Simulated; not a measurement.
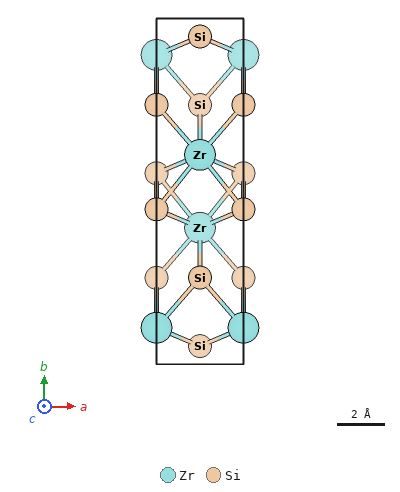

*The structure (ball-and-stick view of the cell 2 times as large as that of the calculation, set on its symmetry axes, along the c axis).*

# Run report: ZrSi₂, field-gradient calculation

- system: ZrSi₂ (Cmcm, 6 atoms in the cell)
- method: DFT, PBE, plane-wave PAW, default files, scalar-relativistic, no spin polarisation

The structure derives from an entry of the Crystallography Open Database. Figures and captions count atoms from 1; the log counts them from 0 in places.

## Log
```
basis.fft_grid_basis auto: the FFT boxes are laid along the combinations [[1, 1, 0], [0, 1, 0], [0, 0, 1]] of the cell's own vectors, 3.706, 7.597 and 3.672 Å long. The dense box has 25×54×25 points. Along the cell's own vectors, as sized, it would have 54×54×25, 2.16 times as many. Of the 8 symmetry operations that the crystal satisfies within crystal.symmetry.tolerance (time reversal apart; of a slab, those that keep its plane) the dense box along the cell's own vectors carries 8, and the one as laid loses 4 of those. basis.fft_grid_basis: typed keeps the cell's own vectors: state it where this run's energies or levels are differenced outside the engine with another run's, or held beside a run that keeps those vectors.
Zr: output.efg is read without spin–orbit coupling, which moves field gradients at and beside such atoms by some per cent and up to a factor of two; PAW files take it under magnetization.noncollinear and magnetization.spin_orbit
Engine: dft, aarch64-unknown-linux-gnu
Pseudopotentials: kind: paw
Pseudopotential: Zr, paw, valence charge 12, recommended cutoff 420 eV (normal), Zr.paw
Pseudopotential: Si, paw, valence charge 4, recommended cutoff 420 eV (normal), Si.paw
Functional definition: PBE
  parameter kappa = 0.804
  parameter beta = 0.06672455060314922
  exchange = pbe_x(kappa = kappa, mu = beta*pi^2/3)
  correlation = pbe_c(beta = beta)
Crystal: 6 atoms, lattice volume = 100.260 Å³
Basis set: ecut = 420 eV, 1963 PW (Γ), FFT grids on a1+a2, a2, a3, exchange–correlation on 50×108×50 points (8 copies of the dense FFT grid, shifted against one another)
Bands: 26, of which v1, the nominal top of the filled ones, is band 20 counted from 1 (19 counted from 0)
Symmetry: 8 space group operations
Space group: Cmcm (ITA 63), of the structure as read, at distance tolerance 4.6e-5 Å
k-points: 105 of 512
Non-local potential: Zr, projectors of the file, l = 0: 3, l = 1: 2, l = 2: 2, l = 3: 2
Non-local potential: Si, projectors of the file, l = 0: 2, l = 1: 2, l = 2: 2
PAW form: soft (Blöchl's): semilocal exchange-correlation on the pseudo side does not see the compensation charge
PAW one-centre angular grid: Zr, 590 points (default); XC on 64 Gauss nodes
PAW one-centre angular grid: Si, 110 points (default); XC on 64 Gauss nodes
Initial density: superposition of atomic densities (neutral atoms: chi_scale 0, normalization atom), corrected by the library's trained network
Initial wavefunctions: pseudopotential atomic-orbital guess
Functional: x = pbe(κ = 0.804, μ = 0.2195149727645171), c = pbe(β = 0.06672455060314922)
SCF iter   1: F=—  HF=-10914.895632 eV  |F-HF|=—  |Δ(HF+E_count)|=         —  Δρ=2.89e-3  dr2=1.00e-2  ethr=1.77e-3  ⟨swp⟩=6.4  Hψ=14060  notcnv=0
preconditioner: auto → Kerker (q_TF=auto, 2.341 Å⁻¹)  [metal: Δε(μ)=0.015 eV  Ē_g=6.619 eV  σ=0.050 eV  W_gap=0.07  n_scr=18 (ndim 8)  ℏωp=18.2 eV  f_vac=0.000  D(μ)=1.52/eV (n_scr^D=2)]
SCF iter   2: F=—  HF=-10914.895416 eV  |F-HF|=—  |Δ(HF+E_count)|=   2.15e-4  Δρ=1.49e-3  dr2=2.24e-3  ethr=2.50e-5  ⟨swp⟩=1.9  Hψ=4496  notcnv=0
SCF iter   3: F=—  HF=-10914.895786 eV  |F-HF|=—  |Δ(HF+E_count)|=   3.70e-4  Δρ=3.34e-4  dr2=1.31e-4  ethr=5.60e-6  ⟨swp⟩=2.4  Hψ=3893  notcnv=0
SCF iter   4: F=—  HF=-10914.895789 eV  |F-HF|=—  |Δ(HF+E_count)|=   2.66e-6  Δρ=5.37e-5  dr2=6.80e-6  ethr=3.28e-7  ⟨swp⟩=2.5  Hψ=4529  notcnv=0
SCF iter   5: F=—  HF=-10914.895780 eV  |F-HF|=—  |Δ(HF+E_count)|=   8.86e-6  Δρ=1.71e-5  dr2=3.75e-7  ethr=1.70e-8  ⟨swp⟩=2.2  Hψ=3724  notcnv=0
SCF iter   6: F=-10914.895780 eV  HF=-10914.895780 eV  |F-HF|=3.70e-9  |Δ(HF+E_count)|=   2.11e-8  Δρ=2.62e-6  dr2=1.10e-8  ethr=2.50e-10  ⟨swp⟩=5.9  Hψ=11457  notcnv=0
SCF 1 converged in 6 iterations: F = -10914.895780 eV  dr2 = 1.10e-8
  greatest PAW one-centre occupation: 0.996 electrons in one spin orbital (limit 2), on the Zr atom at site 1 (counted from 0), in its partial waves of l = 0
```

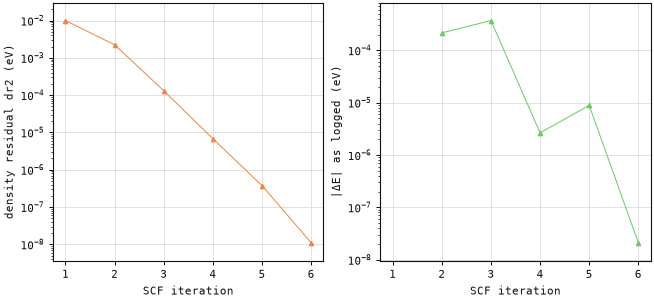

*Convergence of the self-consistent field: density residual dr2 and size of the energy change against the SCF iteration.*

The residual falls at every step.

```
SCF converged after 6 iterations
Free energy (F): -10914.895780 eV
Harris-Foulkes:  -10914.895780 eV  (|F-HF|=3.70e-9)
Internal energy: -10914.882940 eV  (E = F + TS)
E sigma→0 (E₀):  -10914.889360 eV
Entropy (-TS):   -0.012840 eV (-2.140 meV/atom)
Fermi energy:    12.708516 eV
--- Per-component energies (eV) ---
  E_band       = -123.908589
  E_kinetic    = 836.508813
  E_local      = -1526.137083  (includes V_loc(G=0)·N_el)
  E_nonlocal   = 261.485261
  E_hartree    = 525.670498
  E_xc         = -550.048526
  E_vxc        = -577.058386  (∫ρ·V_xc dr)
  E_paw        = -7958.633579  (= ΣΔE_a)
  E_vpaw       = -170.046404  (= ΣTr[D̂ρ^β])
  E_aug_tail   = 0.000074  (compensation charges beyond the density's cutoff)
  E_ewald      = -2503.728399
  E_smearing   = -0.012840  (= −TS)
  E_closure    = -0.000000  (closes the sum)
  Σ components = -10914.895780   (vs F -10914.895780, Δ=0.00e0)
--- Forces (eV/Å), atoms counted from 1 ---
  atom   1  Zr     0.00000000    -0.04982302    -0.00000000
  atom   2  Zr     0.00000000     0.04982302     0.00000000
  atom   3  Si     0.00000000    -0.18787932    -0.00000000
  atom   4  Si     0.00000000     0.18787932     0.00000000
  atom   5  Si     0.00000000    -0.07213387    -0.00000000
  atom   6  Si     0.00000000     0.07213387     0.00000000
  max |Σ_I F_I| component: 2.78e-17 eV/Å
--- Stress (GPa, compression-positive) ---
       -0.205518       0.000000       0.000000
        0.000000       1.423402       0.000000
        0.000000       0.000000       1.309686
  P = ⅓ Tr σ = 0.8425 GPa (8.425 kbar)
--- PAW observables at the nuclei: V_zz in 10²¹ V/m², potentials from the cell's mean, atoms counted from 1 ---
  atom   1  Zr V_zz =    +1.409746   η = 0.5422   by run symmetry: allowed   C_q = -5.9994 MHz
            electrostatic potential = -5926.900752 V   contact ρ = 490510.761583 e/Å³
  atom   2  Zr V_zz =    +1.409746   η = 0.5422   by run symmetry: allowed   C_q = -5.9994 MHz
            electrostatic potential = -5926.900752 V   contact ρ = 490510.761583 e/Å³
  atom   3  Si V_zz =    +3.519852   η = 0.4735   by run symmetry: allowed
            electrostatic potential = -1365.016930 V   contact ρ = 12812.133383 e/Å³
  atom   4  Si V_zz =    +3.519852   η = 0.4735   by run symmetry: allowed
            electrostatic potential = -1365.016930 V   contact ρ = 12812.133383 e/Å³
  atom   5  Si V_zz =    -4.294424   η = 0.0986   by run symmetry: allowed
            electrostatic potential = -1364.669319 V   contact ρ = 12812.157827 e/Å³
  atom   6  Si V_zz =    -4.294424   η = 0.0986   by run symmetry: allowed
            electrostatic potential = -1364.669319 V   contact ρ = 12812.157827 e/Å³
--- Band table (eV; the first three rows and the last of 105) ---
  k-point 0: bands = ["-36.0894", "-36.0769", "-14.3260", "-14.1883", "-14.1659", "-14.1597", "-14.1271", "-14.0887", "0.5097", "2.1954", "4.8606", "9.0636", "9.6013", "9.7670", "9.8890", "10.2096", "10.2474", "10.3073", "10.3465", "12.5856", "13.7988", "14.0791", "14.0850", "14.2904", "14.8061", "15.0252"]
  k-point 1: bands = ["-36.0875", "-36.0759", "-14.3182", "-14.1848", "-14.1762", "-14.1641", "-14.1389", "-14.1156", "0.6968", "2.3282", "5.0480", "8.0598", "8.4849", "9.8854", "9.9941", "10.2165", "10.3441", "10.5133", "11.0790", "13.0133", "13.2163", "13.4340", "13.6821", "14.6973", "14.9672", "15.4385"]
  k-point 2: bands = ["-36.0827", "-36.0738", "-14.3010", "-14.2315", "-14.1760", "-14.1756", "-14.1602", "-14.1536", "1.2446", "2.7257", "5.4458", "6.5751", "7.0068", "9.8920", "10.2102", "10.2433", "10.4445", "10.6695", "11.9837", "12.1741", "12.6846", "13.2449", "14.1949", "14.4179", "15.2754", "15.2775"]
  k-point 104: bands = ["-36.0734", "-36.0734", "-14.3201", "-14.3201", "-14.1886", "-14.1886", "-14.1590", "-14.1590", "3.5473", "3.5473", "3.8472", "3.8472", "8.9114", "8.9114", "9.7544", "9.7544", "10.4716", "10.4716", "11.7676", "11.7676", "12.7177", "12.7177", "14.9685", "14.9685", "15.6379", "15.6379"]
--- Löwdin populations: 6 sites ---
  site symbol       q [e]
     0     Zr     11.7906
     1     Zr     11.7906
     2     Si      4.0521
     3     Si      4.0521
     4     Si      4.0102
     5     Si      4.0102
  spilling = 0.007356 (of n_electrons = 40.000000)
```

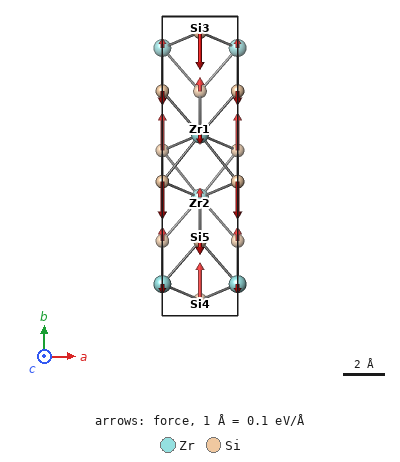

*Forces on the atoms as red arrows (ball-and-stick view of the cell 2 times as large as that of the calculation, set on its symmetry axes, along the c axis; atoms are numbered from 1 in the order of the input).*

The largest act on Si3, Si4 (0.19 eV/Å); Si5, Si6 (0.07 eV/Å). The geometry is not a stationary point of this energy.

This output came from the following input.

## The input
```yaml
crystal:
  lattice:
    - [1.853, -7.3675, 0.0]
    - [1.853, 7.3675, 0.0]
    - [0.0, 0.0, 3.672]
  atoms:
    - { symbol: Zr, position: [0.8946, 0.1054, 0.75] }
    - { symbol: Zr, position: [0.1054, 0.8946, 0.25] }
    - { symbol: Si, position: [0.5522, 0.4478, 0.75] }
    - { symbol: Si, position: [0.4478, 0.5522, 0.25] }
    - { symbol: Si, position: [0.2496, 0.7504, 0.75] }
    - { symbol: Si, position: [0.7504, 0.2496, 0.25] }
kpoints:
  mp_grid: { grid: [8, 8, 8] }
scf:
  occupations: { method: fermi_dirac, width: 0.05 }
hamiltonian:
  xc: pbe
  pseudopotentials: { kind: paw }
output:
  forces: true
  stress: true
  populations: true
  efg: { quadrupole_moments_barn: { Zr: -0.176 }, contact_densities: true }
```

Launched with:
```bash
dft run input.yaml --threads 1 --pin off --max-ram 3072MiB --backend cpu --events-out ev --progress --plain --runs-dir out
```

## Key numbers

| quantity | value |
| --- | --- |
| outcome | converged |
| space group (tolerance 0.01 Å) | Cmcm (63) |
| electrons treated | 40 |
| free energy | −10914.8958 eV |
| Fermi energy | 12.709 eV |
| pressure | 0.84 GPa |
| field gradient V_zz (10²¹ V/m²) | Zr 1.41, Zr 1.41, Si 3.52, Si 3.52, Si −4.29, Si −4.29 |
| largest force (length of the vector) | 0.188 eV/Å |
| hardware | 1 thread of Arm Neoverse V1, 112 GiB of memory available, shared host |
| wall time | 28 s |
| peak memory | 0.51 GiB |

## Notes

Warnings of the run: the field gradients leave out spin–orbit coupling.
